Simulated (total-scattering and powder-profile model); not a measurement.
# Peak widths in the powder pattern of CsFePH₁₂O₁₀: size and strain

CsFePH₁₂O₁₀, cubic, space group F4̄3m (No. 216), a = 10.060 Å. The lines were simulated for Co Kα₁ and Kα₂ radiation with everything equal but the crystallites: large ones, ones of 100 nm and 5 nm, and ones with a microstrain of 0.4 %. The left panel shows the shape that the simulation gives one line, without its neighbours; the right one shows the widths of all lines. All widths are those of the Kα₁ line alone; the Kα₂ line beside it widens the peak that is measured.

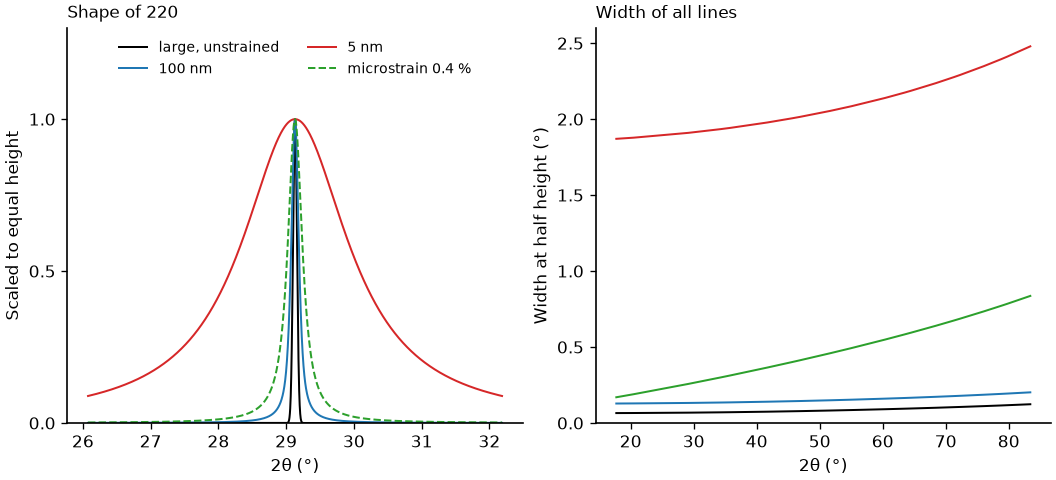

(220) at 29.1° is 0.068° wide for large, unstrained crystallites, which is the instrument's share, and 1.910° for crystallites of 5 nm. Scherrer's formula D = 0.9λ/(β cos θ), with the difference of 1.842° as β, gives 5.2 nm, close to the 5 nm put in. Microstrain, a spread of the lattice constants, broadens lines by 4ε tan θ and so acts most at high angles (0.169° to 0.836° wide over this range at 0.4 %), while the size broadens them by 1/cos θ, nearly evenly at low angles. That difference tells the two apart.
